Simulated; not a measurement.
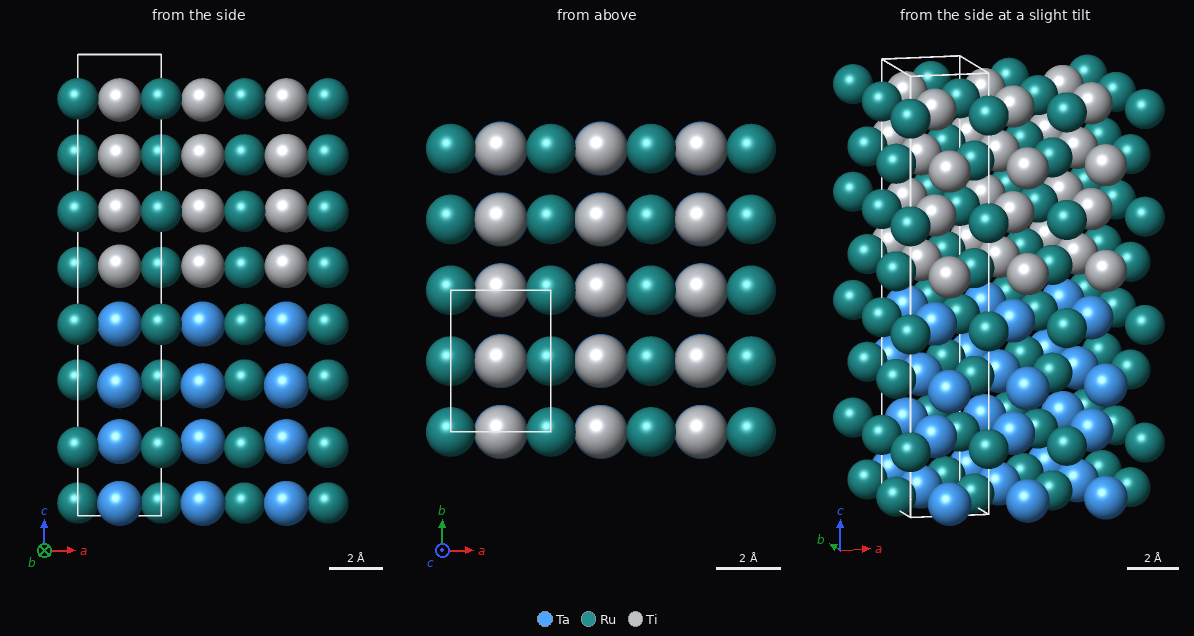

A spheres-only picture of a periodic stack of two materials, seen from the side, from above and from the side at a slight tilt; the box is the simulation cell in a reduced setting, and 3×2 cells are drawn in the plane (a layer on the cell's face shows at both ends).

### Describe the two parts of the stack.

TaRu (1 1 0) (Pm-3m, 8 atoms) and TiRu (1 1 0) (Pm-3m, 8 atoms).

### Give the in-plane cell and the period of the stack.

The in-plane vectors are 3.17 and 4.49 Å long, those of TaRu, to which TiRu is strained; the stack repeats after 17.6 Å.

The atoms and the stacking vector were relaxed with DFT PBE, scalar-relativistic, plane waves, PAW, the in-plane cell held. The two parents, named as they started, are listed structures, not always the stable forms, and thin layers can change their stacking on relaxation.

Timing: the PBE cell relaxation behind this (16 atoms in its input) took 13 min of wall time on 2 threads of AMD EPYC 7R43 (Zen 3), with a peak memory of 1.8 GiB. The host was shared, and the program was a development build.
